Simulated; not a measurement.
# Run report: NaCaLaF₆, single-point calculation

The run: single-point calculation of NaCaLaF₆ (P3, 9 atoms in the cell). Method and program: DFT PBE+U, scalar-relativistic, plane waves, PAW, Ueff = 7 eV on F p, no spin polarisation.

The structure derives from a Materials Project entry. Figures and captions count atoms from 1; the log counts them from 0 in places.

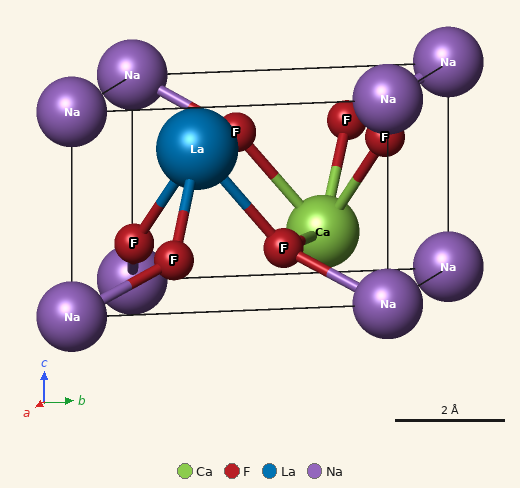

Figure 1. The input geometry (ball-and-stick view of the cell of the calculation, seen slightly off an axis). An atom can appear more than once, as a periodic image. Near neighbours in the periodic cell (some may lie outside the picture): Ca has 9 F at 2.41 to 2.52 Å; F has 2 Ca at 2.51 to 2.52 Å, 1 La at 2.43 Å and 1 Na at 2.38 Å; F has 1 Ca at 2.41 Å, 2 La at 2.51 to 2.52 Å and 1 Na at 2.38 Å; La has 9 F at 2.43 to 2.52 Å; Na has 6 F at 2.38 Å.

**Key numbers**

```csv
quantity,value
outcome,converged
space group (tolerance 0.01 Å),P3 (143)
electrons treated,72
free energy,−14415.2550 eV
Fermi energy,4.876 eV
gap on the k-point mesh,7.79 eV
pressure,0.78 GPa
largest force (length of the vector),0.185 eV/Å
hardware,"8 threads of Arm Neoverse V1, 24 GiB of memory available, shared host"
wall time,2.6 s (CPU time 18 s)
peak memory,0.64 GiB
```

**The input**
```yaml
crystal:
  lattice:
    - [6.18881822, 0.0, 0.0]
    - [-3.09440911, 5.35967379, 0.0]
    - [0.0, 0.0, 3.80035029]
  atoms:
    - { symbol: Ca, position: [0.3333333333, 0.6666666667, 0.256985] }
    - { symbol: F, position: [0.61256, 0.917031, 0.753901] }
    - { symbol: F, position: [0.304471, 0.38744, 0.753901] }
    - { symbol: F, position: [0.082969, 0.695529, 0.753901] }
    - { symbol: F, position: [0.388879, 0.08089, 0.245005] }
    - { symbol: F, position: [0.692011, 0.611121, 0.245005] }
    - { symbol: F, position: [0.91911, 0.307989, 0.245005] }
    - { symbol: La, position: [0.6666666667, 0.3333333333, 0.742299] }
    - { symbol: Na, position: [0.0, 0.0, 0.003997] }
basis:
  ecutwfc: 420
kpoints:
  mp_grid: { grid: [3, 3, 6] }
hamiltonian:
  xc: pbe
  hubbard: { sites: [{ species: F, l: p, u_eff: 7.0 }] }
scf:
  occupations: { method: gaussian, width: 0.1 }
output:
  forces: true
  stress: true
  eigenvalues: true
```

Launch command:
```bash
dft run input.yaml --threads 8 --pin off --max-ram 14336MiB --backend cpu --events-out ev --progress --plain --runs-dir out
```

**The program's output**
```
Ca: projections on atomic orbitals take those of the free atom [Ne] 3s2 3p6 4s2, of charge +0.00 (hamiltonian.pseudopotentials.projection_atoms); the dataset's partial waves leave at most 2.9e-7 of an orbital's norm unspanned inside its sphere
F: projections on atomic orbitals take those of the free atom [He] 2s2 2p5, of charge +0.00 (hamiltonian.pseudopotentials.projection_atoms); the dataset's partial waves leave at most 1.6e-8 of an orbital's norm unspanned inside its sphere
La: projections on atomic orbitals take those of the free atom [Kr 4d10] 4f0 5s2 5p6 5d1 6s2, of charge +0.00 (hamiltonian.pseudopotentials.projection_atoms); the dataset's partial waves leave at most 1.9e-5 of an orbital's norm unspanned inside its sphere
Na: projections on atomic orbitals take those of the free atom [He] 2s2 2p6 3s1, of charge +0.00 (hamiltonian.pseudopotentials.projection_atoms); the dataset's partial waves leave at most 1.8e-8 of an orbital's norm unspanned inside its sphere
Engine: dft, aarch64-unknown-linux-gnu
Pseudopotentials: kind: paw
Pseudopotential: Ca, paw, valence charge 10, recommended cutoff 420 eV (normal), Ca.paw
Pseudopotential: F, paw, valence charge 7, recommended cutoff 420 eV (normal), F.paw
Pseudopotential: La, paw, valence charge 11, recommended cutoff 420 eV (normal), La.paw
Pseudopotential: Na, paw, valence charge 9, recommended cutoff 420 eV (normal), Na.paw
Functional definition: PBE
  parameter kappa = 0.804
  parameter beta = 0.06672455060314922
  exchange = pbe_x(kappa = kappa, mu = beta*pi^2/3)
  correlation = pbe_c(beta = beta)
Crystal: 9 atoms, lattice volume = 126.058 Å³
Basis set: ecut = 420 eV, 2431 PW (Γ), exchange–correlation on 90×90×54 points (8 copies of the dense FFT grid, shifted against one another)
Bands: 45, of which v1, the nominal top of the filled ones, is band 36 counted from 1 (35 counted from 0)
Symmetry: 3 space group operations
Space group: P3 (ITA 143), of the structure as read, at distance tolerance 5.0e-5 Å
k-points: 16 of 54 (time reversal used)
Non-local potential: Ca, projectors of the file, l = 0: 3, l = 1: 2, l = 2: 2
Non-local potential: F, projectors of the file, l = 0: 2, l = 1: 2, l = 2: 1
Non-local potential: La, projectors of the file, l = 0: 3, l = 1: 2, l = 2: 2, l = 3: 3
Non-local potential: Na, projectors of the file, l = 0: 3, l = 1: 2, l = 2: 1
PAW form: soft (Blöchl's): semilocal exchange-correlation on the pseudo side does not see the compensation charge
PAW one-centre angular grid: Ca, 110 points (default); XC on 64 Gauss nodes
PAW one-centre angular grid: F, 110 points (default); XC on 64 Gauss nodes
PAW one-centre angular grid: La, 590 points (default); XC on 64 Gauss nodes
PAW one-centre angular grid: Na, 110 points (default); XC on 64 Gauss nodes
Initial density: superposition of atomic densities (chi_scale 0.1, normalization cell, long waves of neutral atoms under a Hubbard term (reshape's long-wave potential 0.01 eV rms, cloud 2.64 Å wide))
Initial wavefunctions: pseudopotential atomic-orbital guess
Functional: x = pbe(κ = 0.804, μ = 0.2195149727645171), c = pbe(β = 0.06672455060314922)
SCF iter   1: F=—  HF=-14417.797972 eV  |F-HF|=—  |Δ(HF+E_count)|=         —  Δρ=1.08e-1  dr2=1.33e1  ethr=3.10e-3  ⟨swp⟩=10.6  Hψ=3312  notcnv=0
preconditioner: auto → Resta (q_TF=auto, 2.485 Å⁻¹)  ε∞=4.8  [insulator: Δε(μ)=3.798 eV  Ē_g=13.810 eV  σ=0.100 eV  W_gap=1.00  n_scr=32 (ndim 8)  ℏωp=26.9 eV  f_vac=0.005  D(μ)=0.00/eV (n_scr^D=0)  ε∞_Penn≈4.8]
SCF iter   2: F=—  HF=-14415.148361 eV  |F-HF|=—  |Δ(HF+E_count)|=    2.65e0  Δρ=3.88e-2  dr2=2.00e0  ethr=3.10e-3  ⟨swp⟩=3.0  Hψ=1647  notcnv=0  defer=32
SCF iter   3: F=—  HF=-14415.220369 eV  |F-HF|=—  |Δ(HF+E_count)|=   7.20e-2  Δρ=1.68e-2  dr2=5.30e-1  ethr=2.78e-3  ⟨swp⟩=2.0  Hψ=1360  notcnv=0  defer=32
SCF iter   4: F=—  HF=-14415.242491 eV  |F-HF|=—  |Δ(HF+E_count)|=   2.21e-2  Δρ=4.70e-3  dr2=4.12e-2  ethr=7.37e-4  ⟨swp⟩=2.2  Hψ=1367  notcnv=0  defer=32
SCF iter   5: F=—  HF=-14415.252174 eV  |F-HF|=—  |Δ(HF+E_count)|=   9.68e-3  Δρ=1.82e-3  dr2=3.50e-3  ethr=5.72e-5  ⟨swp⟩=2.1  Hψ=1145  notcnv=0  defer=32
SCF iter   6: F=—  HF=-14415.254845 eV  |F-HF|=—  |Δ(HF+E_count)|=   2.67e-3  Δρ=5.66e-4  dr2=2.97e-4  ethr=4.86e-6  ⟨swp⟩=2.0  Hψ=1258  notcnv=0  defer=32
SCF iter   7: F=—  HF=-14415.254998 eV  |F-HF|=—  |Δ(HF+E_count)|=   1.53e-4  Δρ=2.78e-4  dr2=6.27e-5  ethr=4.12e-7  ⟨swp⟩=2.0  Hψ=1264  notcnv=0  defer=32
SCF iter   8: F=—  HF=-14415.255015 eV  |F-HF|=—  |Δ(HF+E_count)|=   1.72e-5  Δρ=8.21e-5  dr2=7.93e-6  ethr=8.71e-8  ⟨swp⟩=2.0  Hψ=1248  notcnv=0  defer=32
SCF iter   9: F=—  HF=-14415.255018 eV  |F-HF|=—  |Δ(HF+E_count)|=   2.44e-6  Δρ=1.71e-5  dr2=8.02e-7  ethr=1.10e-8  ⟨swp⟩=2.0  Hψ=1264  notcnv=0  defer=32
SCF iter  10: F=-14415.255018 eV  HF=-14415.255018 eV  |F-HF|=8.51e-10  |Δ(HF+E_count)|=   2.43e-7  Δρ=4.18e-6  dr2=4.83e-8  ethr=1.39e-10  ⟨swp⟩=12.8  Hψ=4209  notcnv=0
SCF 1 converged in 10 iterations: F = -14415.255018 eV  dr2 = 4.83e-8
  greatest PAW one-centre occupation: 0.999 electrons in one spin orbital (limit 2), on the Na atom at site 8 (counted from 0), in its partial waves of l = 0
```

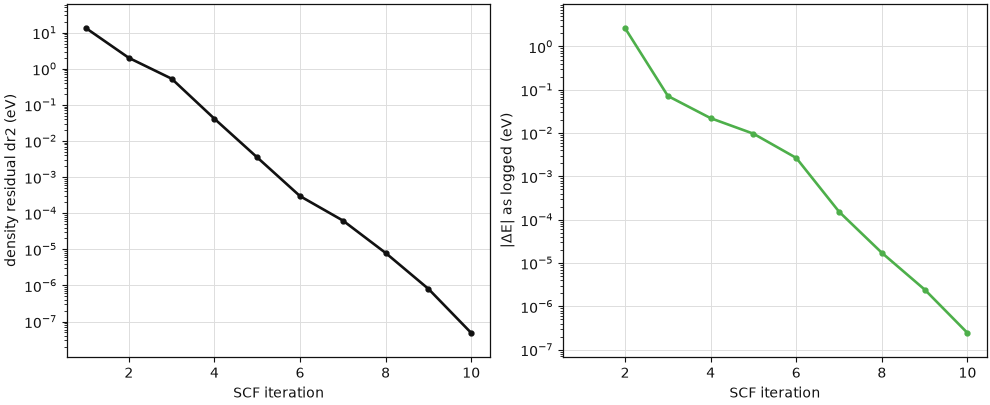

Figure 2. Convergence of the self-consistent field: density residual dr2 and size of the energy change against the SCF iteration. The residual falls at every step.

```
SCF converged after 10 iterations
Free energy (F): -14415.255018 eV
Harris-Foulkes:  -14415.255018 eV  (|F-HF|=8.51e-10)
Internal energy: -14415.255018 eV  (E = F + TS)
E sigma→0 (E₀):  -14415.255018 eV
Fermi energy:    4.876000 eV
--- Per-component energies (eV) ---
  E_band       = -624.162260
  E_kinetic    = 1839.515674
  E_local      = -5486.568410  (includes V_loc(G=0)·N_el)
  E_nonlocal   = 717.321822
  E_hartree    = 1987.050312
  E_xc         = -799.423675
  E_vxc        = -988.710975  (∫ρ·V_xc dr)
  E_hubbard    = 4.756884  (on-site DFT+U / exact-exchange correction)
  E_vhub       = -111.522949  (the Hubbard potential's part of the band-sum identity)
  E_paw        = -7744.121437  (= ΣΔE_a)
  E_vpaw       = -568.309259  (= ΣTr[D̂ρ^β])
  E_aug_tail   = 0.012816  (compensation charges beyond the density's cutoff)
  E_ewald      = -4933.799002
  E_smearing   = -0.000000  (= −TS)
  E_closure    = 0.000000  (closes the sum)
  Σ components = -14415.255018   (vs F -14415.255018, Δ=0.00e0)
--- Forces (eV/Å), atoms counted from 1 ---
  atom   1  Ca     0.00000000     0.00000000     0.02747111
  atom   2  F      0.02190623    -0.17911602     0.03959915
  atom   3  F     -0.16607214     0.07058666     0.03959915
  atom   4  F      0.14416591     0.10852936     0.03959915
  atom   5  F      0.02453091    -0.12330229    -0.05485925
  atom   6  F     -0.11904837     0.04040676    -0.05485925
  atom   7  F      0.09451746     0.08289554    -0.05485925
  atom   8  La    -0.00000000     0.00000000    -0.02306737
  atom   9  Na    -0.00000000    -0.00000000     0.04137144
  max |Σ_I F_I| component: 5.12e-6 eV/Å
--- Stress (GPa, compression-positive) ---
        0.547540      -0.000000      -0.000000
        0.000000       0.547540       0.000000
       -0.000000       0.000000       1.250689
  P = ⅓ Tr σ = 0.7819 GPa (7.819 kbar)
--- Band table (eV; the first three rows and the last of 16) ---
  k-point 0: bands = ["-43.8195", "-33.0658", "-25.8549", "-15.9547", "-15.9547", "-15.8159", "-15.7045", "-15.7045", "-15.6236", "-15.1255", "-15.1255", "-15.0193", "-13.9750", "-13.7384", "-13.7384", "-9.3218", "-9.0147", "-9.0147", "-1.0785", "-0.8705", "-0.6334", "-0.6334", "-0.4880", "-0.4880", "-0.3226", "-0.3226", "-0.2916", "0.0561", "0.1498", "0.1498", "0.4697", "0.4697", "0.5973", "0.9432", "0.9798", "0.9798", "8.9577", "8.9653", "8.9937", "8.9937", "9.0157", "9.0157", "9.0393", "10.9645", "11.0174"]
  k-point 1: bands = ["-43.8193", "-33.0636", "-25.8343", "-15.9453", "-15.9424", "-15.8513", "-15.6830", "-15.6637", "-15.6634", "-15.1611", "-15.1155", "-15.1083", "-13.8629", "-13.7831", "-13.7783", "-9.2959", "-9.1018", "-9.0996", "-1.0216", "-0.8170", "-0.8026", "-0.7916", "-0.4985", "-0.4929", "-0.2129", "-0.1863", "-0.1775", "0.0767", "0.2405", "0.3406", "0.4793", "0.5416", "0.5430", "0.7473", "0.8953", "0.8983", "8.9035", "8.9571", "8.9796", "8.9808", "9.0191", "9.0199", "9.0424", "11.2468", "11.4544"]
  k-point 2: bands = ["-43.8189", "-33.0599", "-25.7909", "-15.9767", "-15.9256", "-15.9237", "-15.7575", "-15.5754", "-15.5723", "-15.3779", "-15.0892", "-15.0793", "-13.8740", "-13.8683", "-13.6892", "-9.2721", "-9.2699", "-9.2556", "-1.0213", "-1.0049", "-0.8297", "-0.5587", "-0.4451", "-0.4152", "-0.1050", "-0.0680", "-0.0190", "0.0288", "0.3286", "0.4114", "0.4707", "0.4707", "0.5886", "0.6071", "0.7495", "0.7687", "8.8086", "8.9441", "8.9707", "8.9715", "9.0092", "9.0098", "9.0637", "11.7609", "11.7869"]
  k-point 15: bands = ["-43.8185", "-33.0614", "-25.8323", "-16.0315", "-16.0047", "-15.9075", "-15.7817", "-15.5679", "-15.5006", "-15.1979", "-15.0421", "-15.0019", "-13.8811", "-13.8301", "-13.7876", "-9.2964", "-9.0902", "-9.0748", "-1.1203", "-0.9723", "-0.9463", "-0.4672", "-0.4449", "-0.3437", "-0.2914", "-0.1885", "-0.1096", "0.0066", "0.1806", "0.1945", "0.5183", "0.5622", "0.5747", "0.8244", "0.8758", "0.8891", "8.8979", "8.9594", "8.9790", "8.9796", "9.0112", "9.0117", "9.0234", "11.6079", "11.7710"]
Occupation matrices written to [file]
```

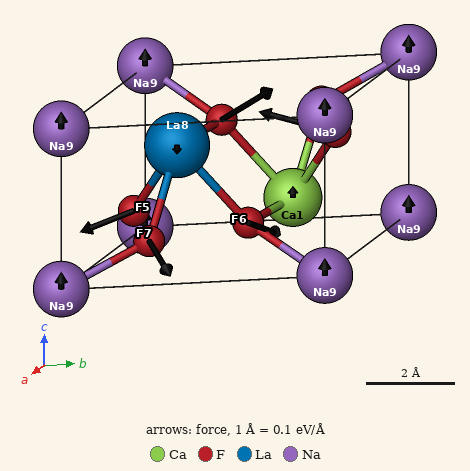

Figure 3. Forces on the atoms as black arrows (ball-and-stick view of the cell of the calculation, seen slightly off an axis; atoms are numbered from 1 in the order of the input). The largest act on F2, F3, F4 (0.18 eV/Å); F5, F6, F7 (0.14 eV/Å). The geometry is not a stationary point of this energy.

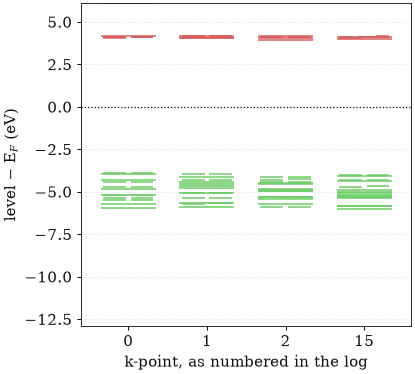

Figure 4. Kohn–Sham levels near the Fermi level (dotted) at the few k-points that the log prints; levels within 0.02 eV of each other stand side by side. Among these points the highest filled and lowest empty levels are 7.83 eV apart; the gap on the full mesh, 7.79 eV, has an edge at a point that isn't printed.
